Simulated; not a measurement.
# How fast states decay through Li2HN

Wanted: the complex bands of Li2HN across its gap.

Program: an electronic-structure code. Level of theory: PBE DFT, plane waves, PAW files, in the first sound run; inputs show where later runs differ. Results are calculated unless marked as measured.

### 1. The starting structure

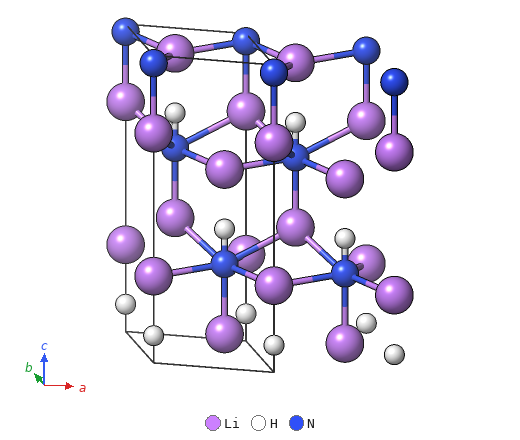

Start, viewed slightly off an axis; lithium purple, hydrogen white, nitrogen blue. 2×1×1 cells are drawn. This picture shows the conventional cell, with its axes. Bonds to atoms that aren't drawn are left out. Some periodic images of atoms are drawn too.

### 2. Band edges

The energy window and the wavevectors of the next steps follow from the band edges, so these are searched first, off the mesh as well.

input.yaml reads:

```yaml
crystal:
  lattice:
    - [1.8015508543, 1.0401258707, 3.0323412269]
    - [-1.8015508543, 1.0401258707, 3.0323412269]
    - [0.0, -2.0802517414, 3.0323412269]
  atoms:
    - { symbol: Li, position: [0.71779, 0.71779, 0.71779] }
    - { symbol: Li, position: [0.252754, 0.252754, 0.252754] }
    - { symbol: H, position: [0.911483, 0.911483, 0.911483] }
    - { symbol: "N", position: [0.024974, 0.024974, 0.024974] }
kpoints:
  mp_grid: { grid: [8, 8, 8] }
  band_path: { path: [VBM, CBM], npoints: 30 }
scf:
  occupations: { method: fixed }
hamiltonian:
  xc: pbe
output:
  eigenvalues: true
```

Started as:

```console
dft run input.yaml --threads 2 --pin off --max-ram 4096MiB --backend cpu --events-out ev --progress --plain --runs-dir out
```

Numbers of over 12 decimals in the logs are rounded to 6 here.

What it wrote:

```text
Engine: dft, aarch64-unknown-linux-gnu
Pseudopotentials: kind: paw
Pseudopotential: Li, paw, valence charge 3, recommended cutoff 420 eV (normal), Li.paw
Pseudopotential: H, paw, valence charge 1, recommended cutoff 420 eV (normal), H.paw
Pseudopotential: N, paw, valence charge 5, recommended cutoff 420 eV (normal), N.paw
Functional definition: PBE
  parameter kappa = 0.804
  parameter beta = 0.066725
  exchange = pbe_x(kappa = kappa, mu = beta*pi^2/3)
  correlation = pbe_c(beta = beta)
Crystal: 4 atoms, lattice volume = 34.093 Å³
Basis set: ecut = 420 eV, 665 PW (Γ)
Bands: 10, of which v1, the nominal top of the filled ones, is band 6 counted from 1 (5 counted from 0)
Symmetry: 6 space group operations
Space group: R3m (ITA 160), of the structure as read, at distance tolerance 3.2e-5 Å
k-points: 65 of 512 (time reversal used)
Non-local potential: Li, projectors of the file, l = 0: 3, l = 1: 2, l = 2: 1
Non-local potential: H, projectors of the file, l = 0: 2, l = 1: 1
Non-local potential: N, projectors of the file, l = 0: 2, l = 1: 2, l = 2: 1
PAW form: soft (Blöchl's): semilocal exchange-correlation on the pseudo side does not see the compensation charge
PAW one-centre angular grid: Li, 110 points (default); XC on 64 Gauss nodes
PAW one-centre angular grid: H, 110 points (default); XC on 64 Gauss nodes
PAW one-centre angular grid: N, 110 points (default); XC on 64 Gauss nodes
Initial density: superposition of atomic densities (neutral atoms: chi_scale 0, normalization atom), corrected by the library's trained network
Initial wavefunctions: pseudopotential atomic-orbital guess
Functional: x = pbe(κ = 0.804, μ = 0.219515), c = pbe(β = 0.066725)
SCF iter   1: F=—  HF=-810.896315 eV  |F-HF|=—  |Δ(HF+E_count)|=         —  Δρ=4.05e-3  dr2=3.12e-3  ethr=1.77e-3  ⟨swp⟩=3.7  Hψ=3326  notcnv=0  defer=125
preconditioner: auto → none  [insulator: Δε(μ)=2.526 eV  Ē_g=12.763 eV  n_scr=8 (ndim 8)  ℏωp=18.0 eV  f_vac=0.000  ε∞_Penn≈3.0]
SCF iter   2: F=—  HF=-810.896046 eV  |F-HF|=—  |Δ(HF+E_count)|=   2.68e-4  Δρ=1.80e-3  dr2=5.77e-4  ethr=2.60e-5  ⟨swp⟩=2.1  Hψ=1316  notcnv=0  defer=130
SCF iter   3: F=—  HF=-810.896248 eV  |F-HF|=—  |Δ(HF+E_count)|=   2.02e-4  Δρ=1.18e-3  dr2=4.52e-4  ethr=4.80e-6  ⟨swp⟩=2.0  Hψ=1040  notcnv=0  defer=130
SCF iter   4: F=—  HF=-810.896154 eV  |F-HF|=—  |Δ(HF+E_count)|=   9.40e-5  Δρ=1.80e-4  dr2=4.01e-6  ethr=3.76e-6  ⟨swp⟩=2.1  Hψ=975  notcnv=0  defer=86
SCF iter   5: F=—  HF=-810.896157 eV  |F-HF|=—  |Δ(HF+E_count)|=   3.37e-6  Δρ=1.87e-5  dr2=7.74e-8  ethr=3.34e-8  ⟨swp⟩=2.1  Hψ=895  notcnv=0
SCF iter   6: F=-810.896157 eV  HF=-810.896157 eV  |F-HF|=3.13e-9  |Δ(HF+E_count)|=   6.64e-8  Δρ=3.41e-6  dr2=2.48e-9  ethr=6.45e-10  ⟨swp⟩=2.1  Hψ=2629  notcnv=0
SCF 1 converged in 6 iterations: F = -810.896157 eV  dr2 = 2.48e-9
  greatest PAW one-centre occupation: 1.000 electrons in one spin orbital (limit 2), on the Li atom at site 0 (counted from 0), in its partial waves of l = 0
NSCF: frozen V_eff on 32 k-points
NSCF: frozen V_eff on 32 k-points
[...]
SCF converged after 6 iterations
Free energy (F): -810.896157 eV
Harris-Foulkes:  -810.896157 eV  (|F-HF|=3.13e-9)
Internal energy: -810.896157 eV  (E = F + TS)
E sigma→0 (E₀):  -810.896157 eV
Fermi energy:    2.809636 eV
--- Per-component energies (eV) ---
  E_band       = -186.219862
  E_kinetic    = 189.906945
  E_local      = -494.848405  (includes V_loc(G=0)·N_el)
  E_nonlocal   = -19.126919
  E_hartree    = 150.071591
  E_xc         = -91.897875
  E_vxc        = -117.378373  (∫ρ·V_xc dr)
  E_paw        = -169.697089  (= ΣΔE_a)
  E_vpaw       = -44.915227  (= ΣTr[D̂ρ^β])
  E_aug_tail   = -0.001314  (compensation charges beyond the density's cutoff)
  E_ewald      = -375.303091
  E_smearing   = -0.000000  (= −TS)
  E_closure    = -0.000000  (closes the sum)
  Σ components = -810.896157   (vs F -810.896157, Δ=0.00e0)
--- Band table (eV; the first three rows and the last of 65) ---
  k-point 0: bands = ["-42.0029", "-41.4548", "-11.3667", "-0.5858", "2.8096", "2.8096", "5.3146", "9.6216", "11.3089", "11.3089"]
  k-point 1: bands = ["-42.0012", "-41.4556", "-11.3280", "-0.6925", "2.2812", "2.7220", "5.7610", "9.6700", "11.5180", "11.5216"]
  k-point 2: bands = ["-41.9969", "-41.4574", "-11.2305", "-0.9757", "1.4022", "2.5281", "6.5559", "9.8225", "11.5244", "11.7435"]
  k-point 64: bands = ["-41.9940", "-41.4583", "-10.9355", "-3.1100", "2.3906", "2.3906", "8.5538", "10.0717", "11.3721", "11.3721"]
```

The job ended after 5.8 s (2 threads of Arm Neoverse N1, shared host; peak memory 0.29 GiB; 9.2 s of CPU time).

This step gave:

- free energy: -810.8962 eV
- Fermi energy: 2.810 eV
- gap on the k-mesh: 2.505 eV
- gap on path: 2.505 eV, by band count; negative where bands overlap
- direct gap on path: 2.505 eV
- edge places on path: 0, 0 1/A along the path

Levels at VBM (eV): -3.40, 0.00, 0.00, 2.50, 6.81.

The searched edges give 2.50 eV, as on the mesh.

### 3. Complex bands, plane (101), k-mesh 9×9×9

This step: PBE DFT, plane waves, PAW files; complex bands by layer matching along the plane's normal.

The same crystal is laid in a cell whose first two vectors span the (101) plane (indices of the standard conventional cell, whose axes can be ordered otherwise than in the bulk input). At fixed energy and wavevector in the plane the solver finds all kz, real and complex. A few wavevectors are listed, (0, 0) and (0.5, 0) in units of the plane's reciprocal vectors; the slowest state needn't be among them.

input.yaml reads:

```yaml
crystal:
  lattice:
    - [3.6773007252, 0.0, 0.0]
    - [1.7651999242, 3.1410843908, 0.0]
    - [0.0, 2.0665382249, 2.9515693601]
  atoms:
    - { symbol: Li, position: [0.84663, 0.43558, 0.28221] }
    - { symbol: Li, position: [0.241738, 0.505508, 0.747246] }
    - { symbol: H, position: [0.265551, 0.822966, 0.088517] }
    - { symbol: "N", position: [0.925078, 0.049948, 0.975026] }
kpoints:
  mp_grid: { grid: [9, 9, 9] }
scf:
  occupations: { method: fixed }
hamiltonian:
  xc: pbe
output:
  eigenvalues: true
  transmission:
    leads: [[0, 0]]
    kpoints: [[0.0, 0.0], [0.5, 0.0]]
    e_range: [-1.0, 3.5]
    de: 0.08
```

What it wrote:

```text
[...]
Crystal: 4 atoms, lattice volume = 34.093 Å³
Basis set: ecut = 420 eV, 665 PW (Γ)
Bands: 10, of which v1, the nominal top of the filled ones, is band 6 counted from 1 (5 counted from 0)
Symmetry: 6 space group operations
[...]
k-points: 85 of 729 (time reversal used)
[...]
SCF iter   1: F=—  HF=-810.896395 eV  |F-HF|=—  |Δ(HF+E_count)|=         —  Δρ=4.05e-3  dr2=3.12e-3  ethr=1.77e-3  ⟨swp⟩=3.7  Hψ=4353  notcnv=0  defer=165
[...]
SCF iter   6: F=-810.896238 eV  HF=-810.896238 eV  |F-HF|=2.53e-9  |Δ(HF+E_count)|=   6.18e-8  Δρ=3.04e-6  dr2=2.05e-9  ethr=6.00e-10  ⟨swp⟩=2.1  Hψ=3398  notcnv=0
SCF 1 converged in 6 iterations: F = -810.896238 eV  dr2 = 2.05e-9
[...]
transmission: 4 of 8 steps passed
transmission: 8 of 8 steps passed
SCF converged after 6 iterations
Free energy (F): -810.896238 eV
[...]
Internal energy: -810.896238 eV  (E = F + TS)
E sigma→0 (E₀):  -810.896238 eV
Fermi energy:    2.809630 eV
[...]
--- Band table (eV; the first three rows and the last of 85) ---
[...]
--- Transmission ---
  basis      : 105 plane waves across, 4 finite elements along
  points     : 2, as listed
  energies   : 57 from -1.000000 to 3.480000 eV about the Fermi level, 0.080000 eV apart; the leads are filled to 1.252470 eV, and channels, transmission and decay are at 1.240000 eV
  crystal 0  : N1H1Li2, at the sites [0, 0], period 2.9516 Å: whole cells are its period
    offset         : up to 0.0000 Å between an atom of the period and one for which it stands
    channels       : 0.000000e0 a spin
    conductance    : none, the energies end too early or step too widely for 300 K: set another output.transmission.e_range or a lower de, or, where they end at an eighth of basis.ecutwfc, a higher one
    slowest decay  : 0.2636 /Å at (0.0000, 0.0000)
```

It took 10 s on 2 threads; peak memory 0.36 GiB; 18 s of CPU time.

This step gave:

- level to which the leads are filled: 1.252 eV from the Fermi level
- decay constant at the filling level, zone centre: 0.2636 Å⁻¹
- decay constant at the filling level, slowest listed point: 0.2636 Å⁻¹

K parallel (0, 0); values up to 1.5 1/Å, a degenerate pair printed once or twice; energies at which all values exceed this have no row. Table of Im kz of the slowest decaying states by energy, zero at the highest filled level on the SCF mesh:

| energy (eV) | decay 1 (Å⁻¹) | decay 2 (Å⁻¹) | decay 3 (Å⁻¹) | decay 4 (Å⁻¹) |
| --- | --- | --- | --- | --- |
| -1.000 | 0.647 | 0.902 | 1.25 | 1.35 |
| -0.520 | 0.935 | 1.18 | 1.32 | 1.36 |
| -0.040 | 0.969 | 1.10 | 1.28 | 1.34 |
| 0.520 | 0.211 | 0.524 | 1.00 | 1.24 |
| 1.000 | 0.256 | 0.643 | 0.970 | 1.20 |
| 1.480 | 0.262 | 0.707 | 0.934 | 1.16 |
| 1.960 | 0.225 | 0.743 | 0.895 | 1.12 |
| 2.520 | 0.763 | 0.848 | 1.07 | 1.17 |
| 3.000 | 0.768 | 0.807 | 1.02 | 1.13 |

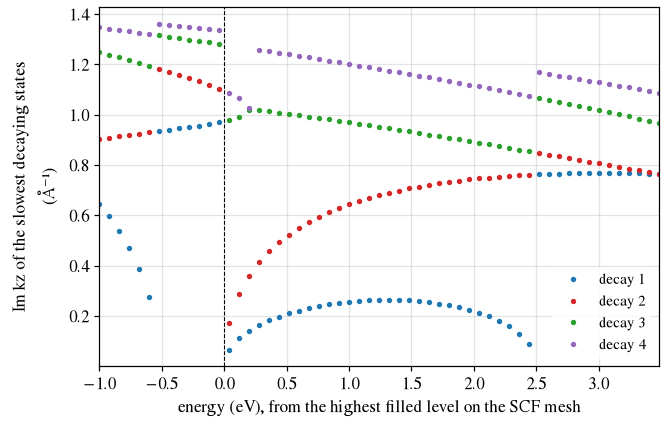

Im kz of the slowest decaying states, plotted against energy.

K parallel (0, 0). The Re kz of states that move upwards by energy, zero at the highest filled level on the SCF mesh:

| energy (eV) | channel 1 (Å⁻¹) | channel 2 (Å⁻¹) |
| --- | --- | --- |
| -1.00 | -0.405 | - |
| -0.76 | -0.335 | - |
| -0.44 | -0.766 | -0.238 |
| -0.20 | -0.425 | -0.152 |
| -0.04 | -0.173 | -0.0648 |
| 0.04 | - | - |
| 0.28 | - | - |
| 0.60 | - | - |
| 0.84 | - | - |
| 1.08 | - | - |
| 1.40 | - | - |
| 1.64 | - | - |
| 1.88 | - | - |
| 2.20 | - | - |
| 2.44 | - | - |
| 2.68 | 0.156 | - |
| 2.92 | 0.255 | - |
| 3.24 | 0.366 | - |
| 3.48 | 0.445 | - |

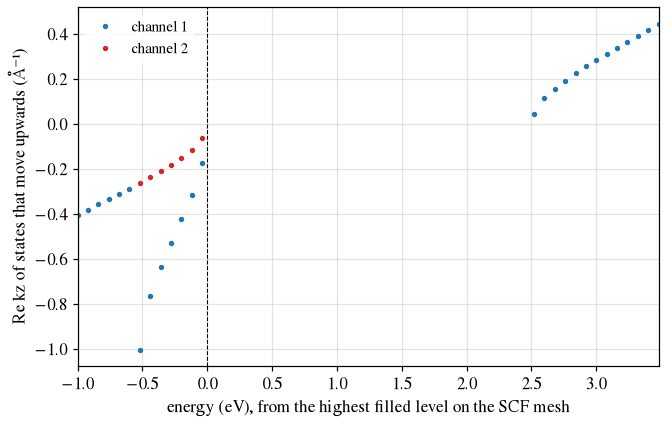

Re kz of states that move upwards against energy.

K parallel (0.5, 0); values up to 1.5 1/Å, a degenerate pair printed once or twice; energies at which all values exceed this have no row. Im kz of the slowest decaying states against energy, zero at the highest filled level on the SCF mesh:

| energy (eV) | decay 1 (Å⁻¹) | decay 2 (Å⁻¹) | decay 3 (Å⁻¹) | decay 4 (Å⁻¹) |
| --- | --- | --- | --- | --- |
| -1.000 | 0.536 | 1.50 | - | - |
| -0.520 | 0.531 | 1.48 | - | - |
| -0.040 | 0.313 | 0.350 | 0.516 | 1.46 |
| 0.520 | 0.448 | 0.487 | 0.497 | 1.45 |
| 1.000 | 0.452 | 0.512 | 0.564 | 1.45 |
| 1.480 | 0.405 | 0.553 | 0.607 | 1.45 |
| 1.960 | 0.342 | 0.579 | 0.634 | 1.41 |
| 2.520 | 0.228 | 0.595 | 0.651 | 1.37 |
| 3.000 | 0.598 | 0.657 | 1.34 | 1.41 |

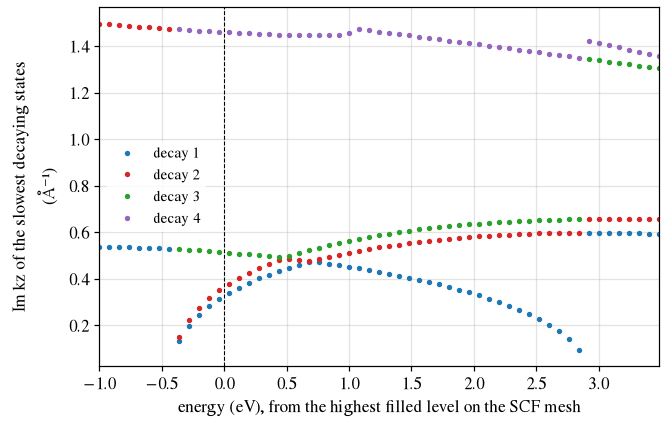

Im kz of the slowest decaying states against energy.

At the listed wavevectors the last open channel is at -0.04 eV and the next at +2.52 eV on the grid. At +1.24 eV, the grid energy nearest the filling level (the middle of the gap on the SCF mesh), the slowest state at the listed wavevectors decays with κ = 0.264 Å⁻¹, its amplitude falling by e over 3.8 Å. Through 1 nm of this crystal that state's transmission falls by exp(−2 × 0.264 Å⁻¹ × 10 Å) = 0.0051.

### 4. Decay over the two-dimensional zone

The listed points could miss the slowest state, so one energy near mid-gap is solved on a mesh of 20×24.

Edit input.yaml of step 3 so:

```diff
@@ -18,6 +18,2 @@
   eigenvalues: true
-  transmission:
-    leads: [[0, 0]]
-    kpoints: [[0.0, 0.0], [0.5, 0.0]]
-    e_range: [-1.0, 3.5]
-    de: 0.08
+  transmission: { leads: [[0, 0]], kmesh: [20, 24], e_range: [1.25, 1.26], de: 0.05 }
```

What it wrote:

```text
[...]
Crystal: 4 atoms, lattice volume = 34.093 Å³
Basis set: ecut = 420 eV, 665 PW (Γ)
Bands: 10, of which v1, the nominal top of the filled ones, is band 6 counted from 1 (5 counted from 0)
Symmetry: 6 space group operations
[...]
k-points: 85 of 729 (time reversal used)
[...]
SCF iter   1: F=—  HF=-810.896395 eV  |F-HF|=—  |Δ(HF+E_count)|=         —  Δρ=4.05e-3  dr2=3.12e-3  ethr=1.77e-3  ⟨swp⟩=3.7  Hψ=4353  notcnv=0  defer=165
[...]
SCF iter   6: F=-810.896238 eV  HF=-810.896238 eV  |F-HF|=2.53e-9  |Δ(HF+E_count)|=   6.18e-8  Δρ=3.04e-6  dr2=2.05e-9  ethr=6.00e-10  ⟨swp⟩=2.1  Hψ=3398  notcnv=0
SCF 1 converged in 6 iterations: F = -810.896238 eV  dr2 = 2.05e-9
[...]
transmission: 112 of 968 steps passed
transmission: 208 of 968 steps passed
[...]
transmission: 968 of 968 steps passed
SCF converged after 6 iterations
Free energy (F): -810.896238 eV
[...]
Internal energy: -810.896238 eV  (E = F + TS)
E sigma→0 (E₀):  -810.896238 eV
Fermi energy:    2.809630 eV
[...]
--- Band table (eV; the first three rows and the last of 85) ---
[...]
--- Transmission ---
  basis      : 105 plane waves across, 4 finite elements along
  points     : 242, standing for a mesh of 20 x 24
  energies   : 1 from 1.250000 to 1.250000 eV about the Fermi level; the leads are filled to 1.252470 eV, and channels, transmission and decay are at 1.250000 eV
  crystal 0  : N1H1Li2, at the sites [0, 0], period 2.9516 Å: whole cells are its period
[...]
channels       : 0.000000e0 a spin
    conductance    : none, crystal 0 has no channel at the energies, or these end too early or step too widely for 300 K: set another output.transmission.e_range or a lower de, or, where they end at an eighth of basis.ecutwfc, a higher one
    slowest decay  : 0.2637 /Å at (0.0000, 0.0000)
```

It took 56 s on 2 threads; peak memory 0.31 GiB; 96 s of CPU time.

This step gave:

```
least decay constant on the mesh : 0.2637 Å⁻¹
```

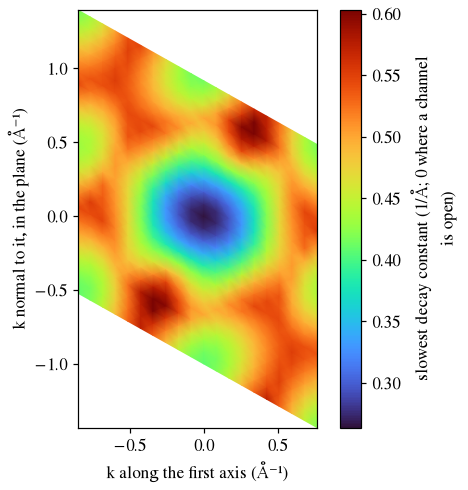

Slowest decay constant (1/Å; 0 where a channel is open) over k1 and k2. At 1.2500 eV from the Fermi level.

The least value on the mesh is 0.264 Å⁻¹ at +1.25 eV. At that energy the listed points give about 0.264 Å⁻¹ by interpolation, so the mesh holds no clearly slower state.

[end of part 1 of 2]

[Logs are printed without paths, hosts, clocks, repeated set-up lines and the standing remarks that a program may print on its own settings, such as how far it seeks lower states.]

[Hosts, paths, dates, database ids (printed as entryN), source tags and the programs' standing remarks are cut or masked in the printed files.]
